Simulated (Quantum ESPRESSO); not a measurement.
# Fe₂B seen along its three axes

Fe₂B (space group I4/mcm, No. 140), with a = 4.997 Å and c = 4.180 Å. Cell and atoms were relaxed with vdW-DF in Quantum ESPRESSO.

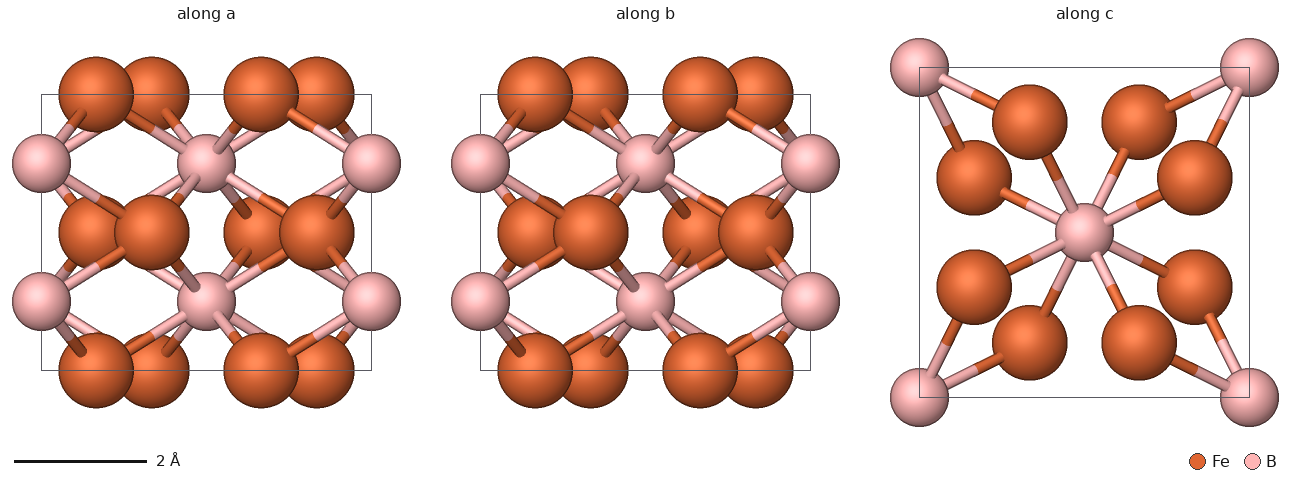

Down c the outline of the cell is a square, 5.00 Å on a side. The other two views show the cell's height c = 4.18 Å.

Atoms that lie behind one another merge in such a view: the 22 balls drawn show at 18 places down a, 18 places down b and 13 places down c.

Run time: 7.3 min on 4 MPI ranks of Arm Neoverse V2, shared host (Quantum ESPRESSO's pw.x, cell relaxation, vdW-DF-cx, spin-polarised, Fe2B, 6 atoms, k-mesh 8×8×8, cutoff 612.3 eV).

[This study's Quantum ESPRESSO runs used version 7.5.]
